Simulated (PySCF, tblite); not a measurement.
# CF3OCF3: geometry, infrared bands, NMR shifts, spin-spin couplings and electronic excitations, part 1 of 2

Aim: predict the infrared bands, NMR shifts, spin-spin couplings and electronic excitations of CF3OCF3 (`FC(F)(F)OC(F)(F)F`).

Computed with tblite 0.8.0 and PySCF 2.14.0, with density-fitted response routines of our own, on a single molecule in the gas phase. Atoms are numbered from 0 throughout.

**The experiment to reproduce.**

From G. Saielli, R. Bini, A. Bagno, Computational 19F NMR. 2. Organic compounds, RSC Adv. 2014, ESI (exp. from Berger-Braun-Kalinowski 1994 and Everett 1995): 19F shift of F0, F2, F3, F6, F7, F8 against CFCl3 (phase not stated) -62 ppm.

How close the calculation comes is told below.

## Step 1: Starting geometry

9 atoms, charge 0, multiplicity 1; geometry from: GFN2-xTB.

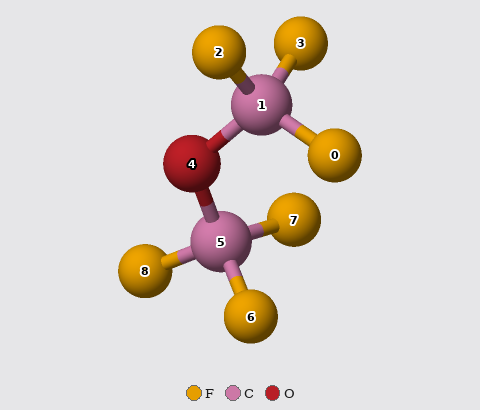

As it starts; fluorine amber, carbon pink, oxygen red, atoms numbered.

## Step 2: Infrared spectrum with GFN2-xTB

The job: settings as JSON, then the geometry in Å.

```
{"job": {"kind": "ir", "xc": "GFN2-xTB", "basis": "xTB"}, "charge": 0, "multiplicity": 1}
F      1.268928     0.749536    -0.898110
C      1.116954     0.200399     0.298925
F      2.216088    -0.459688     0.597059
F      0.982959     1.189882     1.172067
O      0.077008    -0.673104     0.350562
C     -1.099307    -0.328502    -0.236328
F     -1.060364    -0.467340    -1.554846
F     -1.453560     0.923718     0.016597
F     -2.035144    -1.128908     0.228893
```

Log:

```text
mode    cm-1     km/mol
  1      34.8      0.00
  2      72.6      0.16
  3     133.7      1.54
  4     314.2      0.00
  5     321.7      1.35
  6     336.0      0.38
  7     419.4      3.64
  8     476.3     27.74
  9     504.3     20.48
 10     515.7      0.02
 11     600.3     58.45
 12     605.8     69.88
 13     666.6      1.77
 14     843.8      0.10
 15     924.9     75.46
 16    1086.6      0.74
 17    1105.9    164.42
 18    1123.7    834.41
 19    1142.3    846.18
 20    1157.2     25.52
 21    1195.8    830.83
```

Which atoms move in the most intense modes:

```tsv
cm⁻¹	km/mol	atoms
476	27.7	F0 17 %, F3 17 %, F7 17 %, F6 17 %
600	58.5	O4 32 %, F3 17 %, F6 17 %
606	69.9	O4 25 %, F0 15 %, F7 15 %
925	75.5	O4 22 %, F6 11 %, F3 11 %, F7 11 %
1106	164.4	C1 32 %, C5 32 %, O4 15 %
1124	834.4	C5 34 %, C1 34 %, O4 14 %
1142	846.2	C5 33 %, C1 33 %, O4 19 %
1196	830.8	C1 38 %, C5 38 %
```

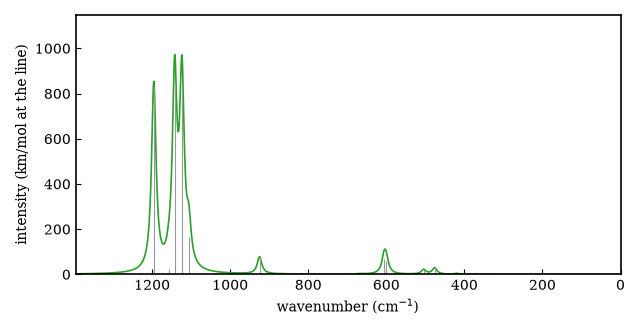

The infrared spectrum from these modes, unscaled. Lines are broadened to a width of 14 cm⁻¹ (Lorentzian).

## Step 3: Geometry optimisation at PBE0-D3(BJ)/def2-SVP

Same as in step 2 but for these lines:

```diff
@@ -1,2 +1,2 @@
-{"job": {"kind": "ir", "xc": "GFN2-xTB", "basis": "xTB"}, "charge": 0, "multiplicity": 1}
+{"job": {"xc": "PBE0", "basis": "def2-SVP", "d3": "d3bj", "grid": 1, "kind": "geom"}, "charge": 0, "multiplicity": 1}
 F      1.268928     0.749536    -0.898110
```

Log:

```text
step   0  E = -749.23086819  max force = 0.021021
step   1  E = -749.23042273  max force = 0.022036
step   2  E = -749.23124815  max force = 0.007617
step   3  E = -749.23183313  max force = 0.002951
step   4  E = -749.23194090  max force = 0.001538
step   5  E = -749.23198836  max force = 0.001750
step   6  E = -749.23200388  max force = 0.001016
step   7  E = -749.23200631  max force = 0.000256
optimisation converged
```

Run time: 52 s. Hardware: 1 thread, shared host.

Relaxation path: (the energy doesn't fall at every step)

```tsv
step	energy from step 0 (eV)	largest force component (eV/Å)
0	0.0000	1.0809
1	0.0121	1.1331
2	-0.0103	0.3917
3	-0.0263	0.1517
4	-0.0292	0.0791
5	-0.0305	0.0900
6	-0.0309	0.0522
7	-0.0310	0.0132
```

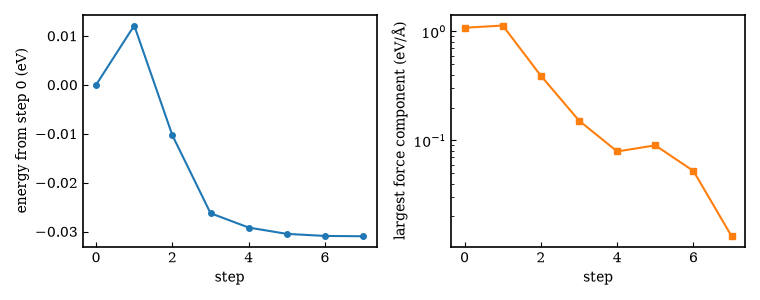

Energy and force, step by step.

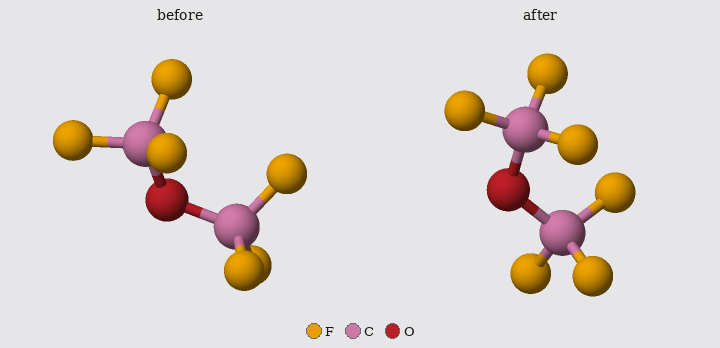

The geometry before (left) and after (right).

Distances of close pairs at the start and the end, largest changes first:

```tsv
bond	before (Å)	after (Å)	change (Å)
C1–O4	1.359	1.370	+0.011
O4–C5	1.359	1.369	+0.010
C1–F3	1.326	1.321	-0.005
C5–F6	1.326	1.322	-0.005
C1–F2	1.316	1.313	-0.003
C5–F8	1.316	1.313	-0.003
F0–C1	1.326	1.323	-0.002
C5–F7	1.326	1.324	-0.002
```

The next job starts from the end point, and lists it.

```tsv
at the end point	value
point group (found at 0.08 Å tolerance)	C2
rotational constants (GHz, main isotopes)	2.986, 1.196, 1.182
dipole moment (D)	0.06
```

## Step 4: NMR shieldings: PBE0/pcSseg-1

The job: settings as JSON, then the geometry in Å.

```
{"job": {"kind": "nmr", "xc": "PBE0", "basis": "pcSseg-1"}, "charge": 0, "multiplicity": 1}
F      1.420516     1.679115    -2.046924
C      1.935203     1.051855    -1.001376
F      3.238233     0.966403    -1.137931
F      1.658834     1.755017     0.082531
O      1.466101    -0.230740    -0.896383
C      0.133529    -0.510175    -1.042101
F     -0.228411    -0.475514    -2.312817
F     -0.625377     0.342001    -0.370613
F     -0.051210    -1.723497    -0.575339
```

Method: GIAO PBE0/pcSseg-1 NMR shielding, non-relativistic, gas phase.

Log:

```text
coarse grid: 9776 points
cycle   1  E = -749.3419097609  dE =  2.003e+00  |g| = 1.347e+00  |ddm| = 2.638e+00
cycle   2  E = -749.0831451566  dE =  2.588e-01  |g| = 1.937e+00  |ddm| = 1.394e+00
cycle   3  E = -749.6403095311  dE = -5.572e-01  |g| = 8.633e-02  |ddm| = 8.214e-01
cycle   4  E = -749.6407961511  dE = -4.866e-04  |g| = 6.483e-02  |ddm| = 6.710e-02
cycle   5  E = -749.6414208859  dE = -6.247e-04  |g| = 8.965e-03  |ddm| = 3.193e-02
cycle   6  E = -749.6414328303  dE = -1.194e-05  |g| = 1.690e-03  |ddm| = 4.922e-03
cycle   7  E = -749.6414331668  dE = -3.365e-07  |g| = 8.640e-04  |ddm| = 1.151e-03
final grid: 103248 points
cycle   8  E = -749.7399765037  dE = -4.901e-05  |g| = 8.733e-03  |ddm| = 1.638e-02
cycle   9  E = -749.7399668837  dE =  9.620e-06  |g| = 1.176e-02  |ddm| = 8.902e-03
cycle  10  E = -749.7399885020  dE = -2.162e-05  |g| = 5.388e-04  |ddm| = 5.227e-03
cycle  11  E = -749.7399885318  dE = -2.983e-08  |g| = 3.428e-04  |ddm| = 4.114e-04
cycle  12  E = -749.7399885488  dE = -1.697e-08  |g| = 2.815e-05  |ddm| = 1.535e-04
cycle  13  E = -749.7399885489  dE = -9.754e-11  |g| = 8.525e-06  |ddm| = 1.812e-05
converged SCF energy = -749.7399885489

GIAO shielding tensors (ppm)
atom      isotropic    diamagn.    paramagn.     s11        s22        s33       span
  0 F      248.369     469.689    -221.319    189.219    212.144    343.744    154.526
  1 C       59.491     236.072    -176.582     54.479     59.124     64.869     10.390
  2 F      247.040     464.598    -217.558    195.110    201.336    344.673    149.563
  3 F      241.623     474.047    -232.424    183.863    200.692    340.315    156.452
  4 O      149.397     399.342    -249.945    118.609    123.291    206.291     87.683
  5 C       59.430     236.901    -177.471     54.457     59.048     64.784     10.327
  6 F      241.328     468.917    -227.589    183.312    200.284    340.389    157.076
  7 F      248.191     476.363    -228.172    188.729    211.941    343.903    155.173
  8 F      246.925     471.616    -224.691    194.903    201.251    344.622    149.719
```

Wall time 18 s (1 thread, shared host).

Shifts follow as δ = σ(reference) − σ, with reference shieldings (ppm) from runs at the same level and on the same kind of geometry: 13C TMS 184.4, 19F CFCl3 177.2, 17O H2O 334.6. The references are single molecules in the gas phase, so shifts against H2O, NH3, PH3, H3PO4 or CFCl3 are not on the usual liquid scales and can be off by tens of ppm. Atoms listed in one row are averaged.

```tsv
atoms	environment	σ (ppm)	δ (ppm)	δ scaled to CDCl3	measured
C1, C5	CF3 carbon	59.5	124.9	120.8	–
F0, F2, F3, F6, F7, F8	fluorine of an OCF3 group	245.6	-68.3	–	-62.0
O4	ether oxygen	149.4	185.2	–	–
```

The scaled column applies a straight-line fit of computed shieldings to shifts measured in CDCl3, and one for carbons that bear F (root-mean-square error 0.21 ppm for H, 2.0 ppm for C).

Measured values: G. Saielli, R. Bini, A. Bagno, Computational 19F NMR. 2. Organic compounds, RSC Adv. 2014, ESI (exp. from Berger-Braun-Kalinowski 1994 and Everett 1995), against CFCl3.

The run also stored atomic charges by several schemes (e):

```tsv
atoms	Mulliken	IAO	Hirshfeld	ESP fit
F0, F2, F3, F6, F7, F8	-0.23	-0.26	-0.08	-0.16
C1, C5	0.94	0.96	0.32	0.65
O4	-0.48	-0.37	-0.16	-0.36
```

Hirshfeld charges:

```tsv
atom	value (e)
F0	-0.08
C1	0.32
F2	-0.07
F3	-0.09
O4	-0.16
C5	0.32
F6	-0.09
F7	-0.08
F8	-0.07
```

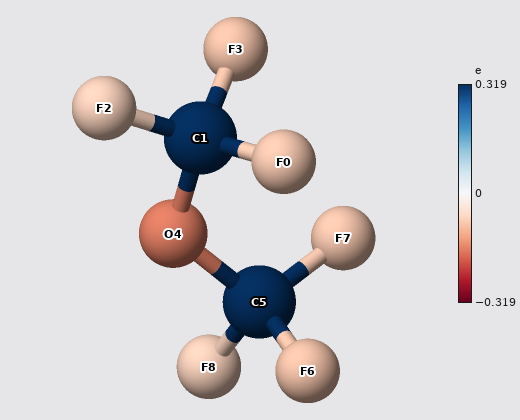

Hirshfeld charges, as colours on the atoms.

Mayer bond orders: F0–C1 1.05, C1–F2 1.09, C1–F3 1.06, C1–O4 0.98, O4–C5 0.98, C5–F6 1.06, C5–F7 1.05, C5–F8 1.09.

## Step 5: Spin-spin couplings: B3LYP/pcJ-1

Same as in step 4 but for these lines:

```diff
@@ -1,2 +1,2 @@
-{"job": {"kind": "nmr", "xc": "PBE0", "basis": "pcSseg-1"}, "charge": 0, "multiplicity": 1}
+{"job": {"kind": "j", "xc": "B3LYP", "basis": "pcJ-1"}, "charge": 0, "multiplicity": 1}
 F      1.420516     1.679115    -2.046924
```

With the program's defaults for keys left out, this is: B3LYP/pcJ-1 indirect spin-spin coupling, non-relativistic, gas phase.

Log:

```text
coarse grid: 9776 points
cycle   1  E = -750.0938602861  dE =  1.948e+00  |g| = 1.438e+00  |ddm| = 2.740e+00
cycle   2  E = -749.7076762512  dE =  3.862e-01  |g| = 2.229e+00  |ddm| = 1.499e+00
cycle   3  E = -750.4181351825  dE = -7.105e-01  |g| = 9.217e-02  |ddm| = 9.080e-01
cycle   4  E = -750.4183156313  dE = -1.804e-04  |g| = 8.524e-02  |ddm| = 7.675e-02
cycle   5  E = -750.4193623309  dE = -1.047e-03  |g| = 7.970e-03  |ddm| = 3.912e-02
cycle   6  E = -750.4193701887  dE = -7.858e-06  |g| = 2.446e-03  |ddm| = 4.295e-03
final grid: 103248 points
cycle   7  E = -750.5075867620  dE = -2.877e-04  |g| = 7.741e-03  |ddm| = 1.534e-02
cycle   8  E = -750.5075785199  dE =  8.242e-06  |g| = 1.074e-02  |ddm| = 7.353e-03
cycle   9  E = -750.5075937921  dE = -1.527e-05  |g| = 7.272e-04  |ddm| = 4.510e-03
cycle  10  E = -750.5075938178  dE = -2.566e-08  |g| = 5.698e-04  |ddm| = 5.583e-04
cycle  11  E = -750.5075938674  dE = -4.964e-08  |g| = 4.845e-05  |ddm| = 2.712e-04
cycle  12  E = -750.5075938678  dE = -3.588e-10  |g| = 1.051e-05  |ddm| = 2.793e-05
converged SCF energy = -750.5075938678

Indirect spin-spin couplings (Hz)
  i      j    bonds     total        FC       PSO       DSO        SD
  0 F    1 C    1   -354.539  -321.976   -41.146     1.751     6.832
  0 F    2 F    2      9.443    34.628   -62.126    -0.247    37.188
  0 F    3 F    2    -26.256    33.842   -97.778    -0.068    37.749
  0 F    4 O    2      7.984     2.409     9.577    -0.075    -3.927
  0 F    5 C    3     -1.242    -1.041    -0.410     0.333    -0.124
  0 F    6 F    4     16.237    11.437     2.705     1.132     0.963
  0 F    7 F    4     -1.587    -0.017    -1.244     0.460    -0.786
  0 F    8 F    4      6.841     7.881     0.162    -1.450     0.248
  1 C    2 F    1   -329.899  -292.478   -45.183     1.677     6.085
  1 C    3 F    1   -351.267  -315.846   -43.425     1.726     6.277
  1 C    4 O    1     16.759    13.748     3.869    -0.304    -0.554
  1 C    5 C    2     -0.348    -0.298    -0.153     0.144    -0.040
  1 C    6 F    3     -1.498    -1.901     0.333     0.118    -0.049
  1 C    7 F    3     -1.236    -1.031    -0.413     0.334    -0.126
  1 C    8 F    3      9.668     8.075     1.003    -0.273     0.863
  2 F    3 F    2     -1.211    42.935   -80.815    -0.290    36.959
  2 F    4 O    2    -52.339   -58.317     6.810    -0.140    -0.692
  2 F    5 C    3      9.761     8.160     1.005    -0.273     0.870
  2 F    6 F    4     -1.231     1.313    -1.365    -1.004    -0.176
  2 F    7 F    4      6.821     7.867     0.156    -1.450     0.248
  2 F    8 F    4      8.583     1.705     3.951    -1.165     4.092
  3 F    4 O    2     -7.061    -8.002     4.915    -0.084    -3.890
  3 F    5 C    3     -1.502    -1.903     0.329     0.119    -0.047
  3 F    6 F    4      5.257     3.848     3.118    -1.118    -0.591
  3 F    7 F    4     16.080    11.299     2.708     1.136     0.937
  3 F    8 F    4     -1.236     1.301    -1.362    -1.001    -0.173
  4 O    5 C    1     16.805    13.780     3.879    -0.304    -0.551
  4 O    6 F    2     -7.145    -8.083     4.911    -0.084    -3.888
  4 O    7 F    2      8.141     2.549     9.596    -0.074    -3.930
  4 O    8 F    2    -51.957   -57.934     6.805    -0.140    -0.689
  5 C    6 F    1   -351.344  -315.972   -43.395     1.725     6.298
  5 C    7 F    1   -354.768  -322.284   -41.094     1.750     6.860
  5 C    8 F    1   -330.167  -292.728   -45.198     1.676     6.083
  6 F    7 F    2    -26.098    33.853   -97.770    -0.065    37.884
  6 F    8 F    2     -1.278    42.727   -80.750    -0.289    37.034
  7 F    8 F    2      9.557    34.765   -62.266    -0.244    37.302
```

Wall time 2.1 min (1 thread, shared host).

Couplings of 1 Hz or more, nine at most for each number of bonds, with means over like pairs (isotopes 13C, 19F, 17O):

```tsv
pair	bonds	J (Hz)	Fermi contact (Hz)
F0–C1	1	-345.3	-310.2
C1–O4	1	16.8	13.8
F0–O4	2	-17.1	-21.2
F0–F2	2	-6.0	37.1
F0–C5	3	2.3	1.7
F0–F6	4	6.2	5.2
```

Quadrupole couplings from the field gradients of the same density:

```tsv
atom	isotope	eQq/h (MHz)	η
O4	17O	-12.3	0.74
```

(Continued in part 2 of 2.)
